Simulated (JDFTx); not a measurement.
## BeTe: band-structure run

System: BeTe (F-43m, 2 atoms in the cell).
Method: Kohn-Sham DFT of a periodic cell, HLE16, PseudoDojo-SR-PBE-0.5-standard + PseudoDojo-SR-PBE-0.4.1-standard, no spin polarisation (JDFTx 1.7.0 (patched build)).

The structure derives from an entry of the Crystallography Open Database.

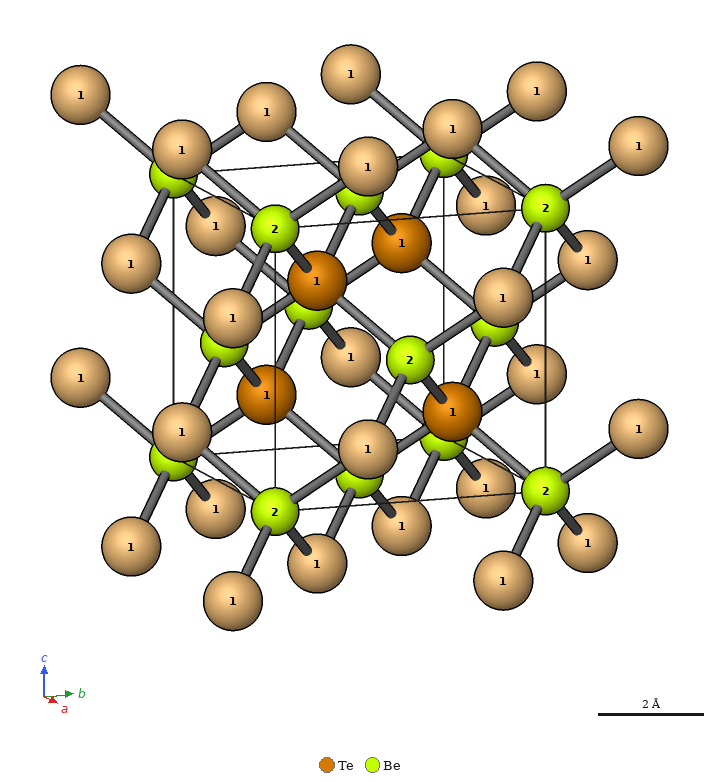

Figure 1. The structure as given in the input (ball-and-stick view of the cell 4 times as large as that of the calculation, set on its symmetry axes, seen slightly off an axis; neighbours outside the cell are drawn fainter; atoms are numbered from 1 in the order of the input).

The input
```
lattice Face-Centered Cubic 10.4690827304
coords-type Lattice
ion Te     0.7500000000     0.7500000000     0.7500000000 1
ion Be     0.0000000000     0.0000000000     0.0000000000 1

ion-species pseudo/Te.upf
ion-species pseudo/Be.upf
elec-cutoff 44 352
elec-ex-corr gga-hle16
elec-smearing Fermi 0.0018374661
elec-n-bands 16
electronic-minimize nIterations 30 energyDiffThreshold 1e-06
davidson-band-ratio 1.3
forces-output-coords Cartesian
include path.kpoints
symmetries none
fix-electron-density run.$VAR

dump-name bands.$VAR
dump End Ecomponents EigStats BandEigs Kpoints Forces
```

File path.kpoints
```
kpoint +0.0000000000 +0.0000000000 +0.0000000000 0.020000000000
kpoint +0.0714285714 +0.0000000000 +0.0714285714 0.020000000000
kpoint +0.1428571429 +0.0000000000 +0.1428571429 0.020000000000
kpoint +0.2142857143 +0.0000000000 +0.2142857143 0.020000000000
kpoint +0.2857142857 +0.0000000000 +0.2857142857 0.020000000000
kpoint +0.3571428571 +0.0000000000 +0.3571428571 0.020000000000
kpoint +0.4285714286 +0.0000000000 +0.4285714286 0.020000000000
kpoint +0.5000000000 +0.0000000000 +0.5000000000 0.020000000000
kpoint +0.5000000000 +0.0833333333 +0.5833333333 0.020000000000
kpoint +0.5000000000 +0.1666666667 +0.6666666667 0.020000000000
kpoint +0.5000000000 +0.2500000000 +0.7500000000 0.020000000000
kpoint +0.4375000000 +0.3125000000 +0.7500000000 0.020000000000
kpoint +0.3750000000 +0.3750000000 +0.7500000000 0.020000000000
kpoint +0.3281250000 +0.3281250000 +0.6562500000 0.020000000000
kpoint +0.2812500000 +0.2812500000 +0.5625000000 0.020000000000
kpoint +0.2343750000 +0.2343750000 +0.4687500000 0.020000000000
kpoint +0.1875000000 +0.1875000000 +0.3750000000 0.020000000000
kpoint +0.1406250000 +0.1406250000 +0.2812500000 0.020000000000
kpoint +0.0937500000 +0.0937500000 +0.1875000000 0.020000000000
kpoint +0.0468750000 +0.0468750000 +0.0937500000 0.020000000000
kpoint +0.0000000000 +0.0000000000 +0.0000000000 0.020000000000
kpoint +0.0833333333 +0.0833333333 +0.0833333333 0.020000000000
kpoint +0.1666666667 +0.1666666667 +0.1666666667 0.020000000000
kpoint +0.2500000000 +0.2500000000 +0.2500000000 0.020000000000
kpoint +0.3333333333 +0.3333333333 +0.3333333333 0.020000000000
kpoint +0.4166666667 +0.4166666667 +0.4166666667 0.020000000000
kpoint +0.5000000000 +0.5000000000 +0.5000000000 0.020000000000
kpoint +0.5250000000 +0.4500000000 +0.5250000000 0.020000000000
kpoint +0.5500000000 +0.4000000000 +0.5500000000 0.020000000000
kpoint +0.5750000000 +0.3500000000 +0.5750000000 0.020000000000
kpoint +0.6000000000 +0.3000000000 +0.6000000000 0.020000000000
kpoint +0.6250000000 +0.2500000000 +0.6250000000 0.020000000000
kpoint +0.5625000000 +0.2500000000 +0.6875000000 0.020000000000
kpoint +0.5000000000 +0.2500000000 +0.7500000000 0.020000000000
kpoint +0.5000000000 +0.2916666667 +0.7083333333 0.020000000000
kpoint +0.5000000000 +0.3333333333 +0.6666666667 0.020000000000
kpoint +0.5000000000 +0.3750000000 +0.6250000000 0.020000000000
kpoint +0.5000000000 +0.4166666667 +0.5833333333 0.020000000000
kpoint +0.5000000000 +0.4583333333 +0.5416666667 0.020000000000
kpoint +0.5000000000 +0.5000000000 +0.5000000000 0.020000000000
kpoint +0.4791666667 +0.4791666667 +0.5416666667 0.020000000000
kpoint +0.4583333333 +0.4583333333 +0.5833333333 0.020000000000
kpoint +0.4375000000 +0.4375000000 +0.6250000000 0.020000000000
kpoint +0.4166666667 +0.4166666667 +0.6666666667 0.020000000000
kpoint +0.3958333333 +0.3958333333 +0.7083333333 0.020000000000
kpoint +0.3750000000 +0.3750000000 +0.7500000000 0.020000000000
kpoint +0.6250000000 +0.2500000000 +0.6250000000 0.020000000000
kpoint +0.5833333333 +0.1666666667 +0.5833333333 0.020000000000
kpoint +0.5416666667 +0.0833333333 +0.5416666667 0.020000000000
kpoint +0.5000000000 +0.0000000000 +0.5000000000 0.020000000000
```

Run on 1 thread of Arm Neoverse V1, 24 GiB of memory available, shared host.

Launch command:
```bash
jdftx -c 1 -i bands.in -o bands.out
```

The program's output
```
*************** JDFTx 1.7.0 (patched build) ***************

Input parsed successfully to the following command list (including defaults):
[... the input with its defaults ...]

---------- Initializing the Grid ----------
R =
[            0      5.23454      5.23454  ]
[      5.23454            0      5.23454  ]
[      5.23454      5.23454            0  ]
unit cell volume = 286.857
G =
[  -0.600166   0.600166   0.600166  ]
[   0.600166  -0.600166   0.600166  ]
[   0.600166   0.600166  -0.600166  ]
Minimum fftbox size, Smin = [  64  64  64  ]
Chosen fftbox size, S = [  64  64  64  ]

---------- Initializing tighter grid for wavefunction operations ----------
R =
[            0      5.23454      5.23454  ]
[      5.23454            0      5.23454  ]
[      5.23454      5.23454            0  ]
unit cell volume = 286.857
G =
[  -0.600166   0.600166   0.600166  ]
[   0.600166  -0.600166   0.600166  ]
[   0.600166   0.600166  -0.600166  ]
Minimum fftbox size, Smin = [  48  48  48  ]
Chosen fftbox size, S = [  48  48  48  ]

---------- Exchange Correlation functional ----------
Initialized LibXC exchange-correlation functional 'high local exchange 2016'

---------- Setting up pseudopotentials ----------
Width of ionic core gaussian charges (only for fluid interactions / plotting) set to 0

Reading pseudopotential file 'pseudo/Te.upf':
  'Te' pseudopotential, 'PBE' functional
  Generated using ONCVPSP code by D. R. Hamann
  16 valence electrons, 3 orbitals, 6 projectors, 1001 radial grid points, with lMax = 2
    4D    l: 2   occupation: 10.0   eigenvalue: -1.530718
    5S    l: 0   occupation:  2.0   eigenvalue: -0.555231
    5P    l: 1   occupation:  4.0   eigenvalue: -0.218780
  Core radius for overlap checks: 2.04 bohrs.

Reading pseudopotential file 'pseudo/Be.upf':
  'Be' pseudopotential, 'PBE' functional
  Generated using ONCVPSP code by D. R. Hamann
  4 valence electrons, 2 orbitals, 4 projectors, 1001 radial grid points, with lMax = 1
    1S    l: 0   occupation:  2.0   eigenvalue: -3.903257
    2S    l: 0   occupation:  2.0   eigenvalue: -0.206153
  Core radius for overlap checks: 1.30 bohrs.

Initialized 2 species with 2 total atoms.

Folded 50 k-points by 1x1x1 to 50 k-points.

---------- Setting up k-points, bands, fillings ----------
No reducable k-points.
Computing the number of bands and number of electrons
Calculating initial fillings.
nElectrons:  20.000000   nBands: 16   nStates: 50

----- Setting up reduced wavefunction bases (one per k-point) -----
average nbasis = 3998.360 , ideal nbasis = 3998.885

---------- Setting up ewald sum ----------
Optimum gaussian width for ewald sums = 2.377438 bohr.
Real space sum over 1331 unit cells with max indices [  5  5  5  ]
Reciprocal space sum over 2197 terms with max indices [  6  6  6  ]

---------- Allocating electronic variables ----------
Reading n from file 'run.n' ... done
Initializing wave functions:  linear combination of atomic orbitals
Note: number of bands (16) exceeds available atomic orbitals (11)

----------- Band structure minimization -------------
Minimization will be done independently for each quantum number.

---- Minimization of quantum number:     0  [ +0.0000000 +0.0000000 +0.0000000 ]  0.040000000 ----
BandDavidson: Iter:   0  Eband: -0.216752425106765
BandDavidson: Iter:   1  Eband: -0.258436948036414  dEband: -4.168452e-02
BandDavidson: Iter:   2  Eband: -0.266517722887791  dEband: -8.080775e-03
BandDavidson: Iter:   3  Eband: -0.267102428453632  dEband: -5.847056e-04
[... 652 lines of inner loops ...]
BandDavidson: Iter:   8  Eband: -0.255124002782463  dEband: -2.049048e-06
BandDavidson: Iter:   9  Eband: -0.255124802697914  dEband: -7.999155e-07
BandDavidson: Converged (dEband<1.000000e-06)
	FillingsUpdate:  mu: +0.284689037  nElectrons: 20.000000

Dumping 'bands.eigStats' ...
	eMin: -3.649093 at state 0 ( [ +0.000000 +0.000000 +0.000000 ] spin 0 )
	HOMO: +0.230197 at state 0 ( [ +0.000000 +0.000000 +0.000000 ] spin 0 )
	mu  : +0.284689
	LUMO: +0.333715 at state 6 ( [ +0.428571 +0.000000 +0.428571 ] spin 0 )
	eMax: +0.755474 at state 49 ( [ +0.500000 +0.000000 +0.500000 ] spin 0 )
	HOMO-LUMO gap: +0.103518
	Optical gap  : +0.146049 at state 0 ( [ +0.000000 +0.000000 +0.000000 ] spin 0 )
Done!
```

Results in brief

- outcome: converged
- space group (tolerance 0.01 Å): F-43m (216)
- electrons treated: 20
- gap on the band path: 2.82 eV
- wall time: 47 s
- peak memory: 0.12 GiB
